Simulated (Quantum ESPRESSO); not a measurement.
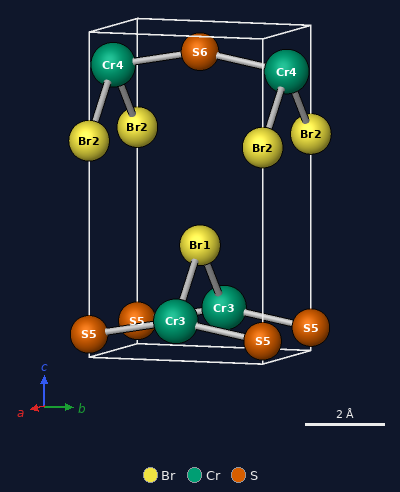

Figure 1. The structure as given in the input (ball-and-stick view of the cell of the calculation, seen slightly off an axis; atoms are numbered from 1 in the order of the input). An atom can appear more than once, as a periodic image.

Run report: CrSBr, single-point calculation (part 1 of 2)

System: CrSBr (6 atoms in the cell).
Method: Kohn-Sham DFT of a periodic cell, LDA, GBRV 1.5 LDA, spin-polarised (Quantum ESPRESSO 7.5).

The structure derives from a Materials Project entry. The volume is scaled by 0.98.

Input:
```
&CONTROL
  calculation = 'scf'
  prefix = 'pwscf'
  outdir = './tmp'
  pseudo_dir = './pseudo'
  tstress = .true.
  disk_io = 'nowf'
/
&SYSTEM
  ibrav = 0
  nat = 6
  ntyp = 3
  ecutwfc = 45
  ecutrho = 360
  nbnd = 40
  occupations = 'smearing'
  smearing = 'fd'
  degauss = 0.00367493
  nspin = 2
  starting_magnetization(1) = 0
  starting_magnetization(2) = 0.2143
  starting_magnetization(3) = 0
/
&ELECTRONS
  conv_thr = 1.2d-09
  electron_maxstep = 120
  mixing_beta = 0.3
/
ATOMIC_SPECIES
Br    79.9040 br_lda_v1.4.uspp.F.UPF
Cr    51.9961 cr_lda_v1.5.uspp.F.UPF
S     32.0600 s_lda_v1.4.uspp.F.UPF
CELL_PARAMETERS angstrom
   3.5166939734    0.0000000000    0.0000000000
   0.0000000000    4.7235549699    0.0000000000
   0.0000000000    0.0000000000    8.3377047978
ATOMIC_POSITIONS crystal
Br     0.5000000000    0.5000000000    0.3340421400
Br     0.0000000000    0.0000000000    0.6659578600
Cr     0.0000000000    0.5000000000    0.1212566000
Cr     0.5000000000    0.0000000000    0.8787434000
S      0.0000000000    0.0000000000    0.0704985700
S      0.5000000000    0.5000000000    0.9295014300
K_POINTS automatic
4 3 2 0 0 0
```

Run as:
```bash
OMP_NUM_THREADS=1 mpirun -n 2 pw.x -in pw.in > pw.out
```

Log:
```
This program is part of the open-source Quantum ESPRESSO suite
     for quantum simulation of materials; please cite
         "P. Giannozzi et al., J. Phys.:Condens. Matter 21 395502 (2009);
         "P. Giannozzi et al., J. Phys.:Condens. Matter 29 465901 (2017);
         "P. Giannozzi et al., J. Chem. Phys. 152 154105 (2020);
          URL
     in publications or presentations arising from this work. More details at

     Message from routine setup:
     using ibrav=0 with symmetry is DISCOURAGED, use correct ibrav instead

     Subspace diagonalization in iterative solution of the eigenvalue problem:
     a serial algorithm will be used

     --------------------
     sticks:   dense  smooth     PW     G-vecs:    dense   smooth      PW
     Min         848     427    123                53919    19073    3027
     Max         849     428    124                53920    19076    3032
     Sum        1697     855    247               107839    38149    6059

     Using Slab Decomposition

     bravais-lattice index     =            0
     lattice parameter (alat)  =       6.6456  a.u.
     unit-cell volume          =     934.6450 (a.u.)^3
     number of atoms/cell      =            6
     number of atomic types    =            3
     number of electrons       =        54.00
     number of Kohn-Sham states=           40
     kinetic-energy cutoff     =      45.0000  Ry
     charge density cutoff     =     360.0000  Ry
     scf convergence threshold =      1.2E-09
     mixing beta               =       0.3000
     number of iterations used =            8  plain     mixing
     Exchange-correlation=  SLA  PZ   NOGX NOGC
                           (   1   1   0   0   0   0   0)

     celldm(1)=   6.645588  celldm(2)=   0.000000  celldm(3)=   0.000000
     celldm(4)=   0.000000  celldm(5)=   0.000000  celldm(6)=   0.000000

     crystal axes: (cart. coord. in units of alat)
               a(1) = (   1.000000   0.000000   0.000000 )
               a(2) = (   0.000000   1.343181   0.000000 )
               a(3) = (   0.000000   0.000000   2.370893 )

     reciprocal axes: (cart. coord. in units 2 pi/alat)
               b(1) = (  1.000000  0.000000  0.000000 )
               b(2) = (  0.000000  0.744502  0.000000 )
               b(3) = (  0.000000  0.000000  0.421782 )

     PseudoPot. # 1 for Br read from file:
     br_lda_v1.4.uspp.F.UPF
     Pseudo is Ultrasoft + core correction, Zval =  7.0
     Generated by new atomic code, or converted to UPF format
     Using radial grid of  879 points,  6 beta functions with:
                l(1) =   0
                l(2) =   0
                l(3) =   1
                l(4) =   1
                l(5) =   2
                l(6) =   2
     Q(r) pseudized with  8 coefficients,  rinner =    1.100   1.100   1.100
                                                       1.100   1.100

     PseudoPot. # 2 for Cr read from file:
     cr_lda_v1.5.uspp.F.UPF
     Pseudo is Ultrasoft + core correction, Zval = 14.0
     Generated by new atomic code, or converted to UPF format
     Using radial grid of  857 points,  6 beta functions with:
                l(1) =   0
                l(2) =   0
                l(3) =   1
                l(4) =   1
                l(5) =   2
                l(6) =   2
     Q(r) pseudized with  8 coefficients,  rinner =    0.950   0.950   0.950
                                                       0.950   0.950

     PseudoPot. # 3 for S  read from file:
     s_lda_v1.4.uspp.F.UPF
     Pseudo is Ultrasoft + core correction, Zval =  6.0
     Generated by new atomic code, or converted to UPF format
     Using radial grid of  907 points,  6 beta functions with:
                l(1) =   0
                l(2) =   0
                l(3) =   1
                l(4) =   1
                l(5) =   2
                l(6) =   2
     Q(r) pseudized with  8 coefficients,  rinner =    1.300   1.300   1.300
                                                       1.300   1.300

     atomic species   valence    mass     pseudopotential
     Br                7.00    79.90400     Br( 1.00)
     Cr               14.00    51.99610     Cr( 1.00)
     S                 6.00    32.06000     S ( 1.00)

     Starting magnetic structure
     atomic species   magnetization
     Br              0.000
     Cr              0.214
     S               0.000

      8 Sym. Ops., with inversion, found ( 4 have fractional translation)

   Cartesian axes

     site n.     atom                  positions (alat units)
         1        Br     tau(   1) = (   0.5000000   0.6715903   0.7919781  )
         2        Br     tau(   2) = (   0.0000000   0.0000000   1.5789148  )
         3        Cr     tau(   3) = (   0.0000000   0.6715903   0.2874864  )
         4        Cr     tau(   4) = (   0.5000000   0.0000000   2.0834065  )
         5        S      tau(   5) = (   0.0000000   0.0000000   0.1671446  )
         6        S      tau(   6) = (   0.5000000   0.6715903   2.2037483  )

     number of k points=    12  Fermi-Dirac smearing, width (Ry)=  0.0037
                       cart. coord. in units 2pi/alat
        k(    1) = (   0.0000000   0.0000000   0.0000000), wk =   0.0416667
        k(    2) = (   0.0000000   0.0000000  -0.2108910), wk =   0.0416667
        k(    3) = (   0.0000000   0.2481672   0.0000000), wk =   0.0833333
        k(    4) = (   0.0000000   0.2481672  -0.2108910), wk =   0.0833333
        k(    5) = (   0.2500000   0.0000000   0.0000000), wk =   0.0833333
        k(    6) = (   0.2500000   0.0000000  -0.2108910), wk =   0.0833333
        k(    7) = (   0.2500000   0.2481672   0.0000000), wk =   0.1666667
        k(    8) = (   0.2500000   0.2481672  -0.2108910), wk =   0.1666667
        k(    9) = (  -0.5000000   0.0000000   0.0000000), wk =   0.0416667
        k(   10) = (  -0.5000000   0.0000000  -0.2108910), wk =   0.0416667
        k(   11) = (  -0.5000000   0.2481672   0.0000000), wk =   0.0833333
        k(   12) = (  -0.5000000   0.2481672  -0.2108910), wk =   0.0833333

     Dense  grid:   107839 G-vectors     FFT dimensions: (  48,  54,  96)

     Smooth grid:    38149 G-vectors     FFT dimensions: (  30,  40,  72)

     Check: negative core charge=   -0.000003
     Generating pointlists ...
     new r_m :   0.2930 (alat units)  1.9471 (a.u.) for type    1
     new r_m :   0.2788 (alat units)  1.8525 (a.u.) for type    2
     new r_m :   0.2788 (alat units)  1.8525 (a.u.) for type    3

     Initial potential from superposition of free atoms

     starting charge      51.9999, renormalised to      54.0000

     negative rho (up, down):  7.063E-04 4.535E-04
     Starting wfcs are   36 randomized atomic wfcs +    4 random wfcs

     Self-consistent Calculation

     iteration #  1     ecut=    45.00 Ry     beta= 0.30
     Davidson diagonalization with overlap
     ethr =  1.00E-02,  avg # of iterations =  5.8

     negative rho (up, down):  2.731E-04 1.434E-03

     total energy              =    -492.28135917 Ry
     estimated scf accuracy    <       1.24846696 Ry

     total magnetization       =     5.76 Bohr mag/cell
     absolute magnetization    =     5.95 Bohr mag/cell

     iteration #  2     ecut=    45.00 Ry     beta= 0.30
     Davidson diagonalization with overlap
     ethr =  2.31E-03,  avg # of iterations =  2.3

     negative rho (up, down):  0.000E+00 1.958E-03

     total energy              =    -492.51458035 Ry
     estimated scf accuracy    <       0.15179602 Ry

     total magnetization       =     6.00 Bohr mag/cell
     absolute magnetization    =     6.43 Bohr mag/cell

     iteration #  3     ecut=    45.00 Ry     beta= 0.30
     Davidson diagonalization with overlap
     ethr =  2.81E-04,  avg # of iterations =  6.2

     negative rho (up, down):  0.000E+00 2.899E-03

     total energy              =    -492.53411141 Ry
     estimated scf accuracy    <       0.04485790 Ry

     total magnetization       =     6.00 Bohr mag/cell
     absolute magnetization    =     6.38 Bohr mag/cell

     iteration #  4     ecut=    45.00 Ry     beta= 0.30
     Davidson diagonalization with overlap
     ethr =  8.31E-05,  avg # of iterations =  4.0

     negative rho (up, down):  0.000E+00 4.047E-03

     total energy              =    -492.54145099 Ry
     estimated scf accuracy    <       0.01829855 Ry

     total magnetization       =     6.00 Bohr mag/cell
     absolute magnetization    =     6.44 Bohr mag/cell

     iteration #  5     ecut=    45.00 Ry     beta= 0.30
     Davidson diagonalization with overlap
     ethr =  3.39E-05,  avg # of iterations =  3.6

     negative rho (up, down):  0.000E+00 5.387E-03

     total energy              =    -492.54410690 Ry
     estimated scf accuracy    <       0.00282380 Ry

     total magnetization       =     6.00 Bohr mag/cell
     absolute magnetization    =     6.47 Bohr mag/cell

     iteration #  6     ecut=    45.00 Ry     beta= 0.30
     Davidson diagonalization with overlap
     ethr =  5.23E-06,  avg # of iterations =  6.3

     negative rho (up, down):  0.000E+00 5.904E-03

     total energy              =    -492.54431806 Ry
     estimated scf accuracy    <       0.00093733 Ry

     total magnetization       =     6.00 Bohr mag/cell
     absolute magnetization    =     6.48 Bohr mag/cell

     iteration #  7     ecut=    45.00 Ry     beta= 0.30
     Davidson diagonalization with overlap
     ethr =  1.74E-06,  avg # of iterations =  2.9

     negative rho (up, down):  0.000E+00 5.845E-03

     total energy              =    -492.54449873 Ry
     estimated scf accuracy    <       0.00017440 Ry

     total magnetization       =     6.00 Bohr mag/cell
     absolute magnetization    =     6.50 Bohr mag/cell

     iteration #  8     ecut=    45.00 Ry     beta= 0.30
     Davidson diagonalization with overlap
     ethr =  3.23E-07,  avg # of iterations =  1.7

     negative rho (up, down):  0.000E+00 5.844E-03

     total energy              =    -492.54452415 Ry
     estimated scf accuracy    <       0.00000233 Ry

     total magnetization       =     6.00 Bohr mag/cell
     absolute magnetization    =     6.50 Bohr mag/cell

     iteration #  9     ecut=    45.00 Ry     beta= 0.30
     Davidson diagonalization with overlap
     ethr =  4.31E-09,  avg # of iterations =  5.2

     negative rho (up, down):  0.000E+00 5.837E-03

     total energy              =    -492.54452684 Ry
     estimated scf accuracy    <       0.00000048 Ry

     total magnetization       =     6.00 Bohr mag/cell
     absolute magnetization    =     6.50 Bohr mag/cell

     iteration # 10     ecut=    45.00 Ry     beta= 0.30
     Davidson diagonalization with overlap
     ethr =  8.85E-10,  avg # of iterations =  2.1

     negative rho (up, down):  0.000E+00 5.838E-03

     total energy              =    -492.54452698 Ry
     estimated scf accuracy    <       0.00000004 Ry

     total magnetization       =     6.00 Bohr mag/cell
     absolute magnetization    =     6.50 Bohr mag/cell

     iteration # 11     ecut=    45.00 Ry     beta= 0.30
     Davidson diagonalization with overlap
     ethr =  6.90E-11,  avg # of iterations =  4.0

     negative rho (up, down):  0.000E+00 5.836E-03

     total energy              =    -492.54452701 Ry
     estimated scf accuracy    <       0.00000002 Ry

     total magnetization       =     6.00 Bohr mag/cell
     absolute magnetization    =     6.50 Bohr mag/cell

     iteration # 12     ecut=    45.00 Ry     beta= 0.30
     Davidson diagonalization with overlap
     ethr =  3.03E-11,  avg # of iterations =  2.0

     negative rho (up, down):  0.000E+00 5.836E-03

     total energy              =    -492.54452702 Ry
     estimated scf accuracy    <          3.3E-09 Ry

     total magnetization       =     6.00 Bohr mag/cell
     absolute magnetization    =     6.50 Bohr mag/cell

     iteration # 13     ecut=    45.00 Ry     beta= 0.30
     Davidson diagonalization with overlap
     ethr =  6.02E-12,  avg # of iterations =  2.4

     negative rho (up, down):  0.000E+00 5.836E-03

     Magnetic moment per site  (integrated on atomic sphere of radius R)
     atom   1 (R=0.293)  charge=  4.7008  magn=  0.0182
     atom   2 (R=0.293)  charge=  4.7008  magn=  0.0182
     atom   3 (R=0.279)  charge= 11.8472  magn=  2.6633
     atom   4 (R=0.279)  charge= 11.8472  magn=  2.6633
     atom   5 (R=0.279)  charge=  4.0486  magn= -0.0751
     atom   6 (R=0.279)  charge=  4.0486  magn= -0.0751

     End of self-consistent calculation

 ------ SPIN UP ------------

          k = 0.0000 0.0000 0.0000 (  4737 PWs)   bands (ev):

   -66.5483 -66.5468 -38.2557 -38.2439 -38.2421 -38.2333 -38.1907 -38.1852
    -9.5794  -9.2649  -8.1139  -6.4281   0.0466   0.4992   1.1020   1.7552
     2.3716   2.6254   2.7202   2.7566   3.3495   3.9935   4.1251   4.3442
     4.5148   4.6730   4.6963   4.8492   5.4399   5.5729   5.9908   6.0481
     7.3607   7.4954  10.1259  10.2721  12.1172  12.8182  12.9276  13.4905

          k = 0.0000 0.0000-0.2109 (  4774 PWs)   bands (ev):
```

Time and hardware: the LDA single point behind this (6 atoms in its input) took 93 s of wall time on 2 MPI ranks of Intel Xeon Platinum 8259CL (Skylake/Cascade Lake). The host was shared with other jobs.
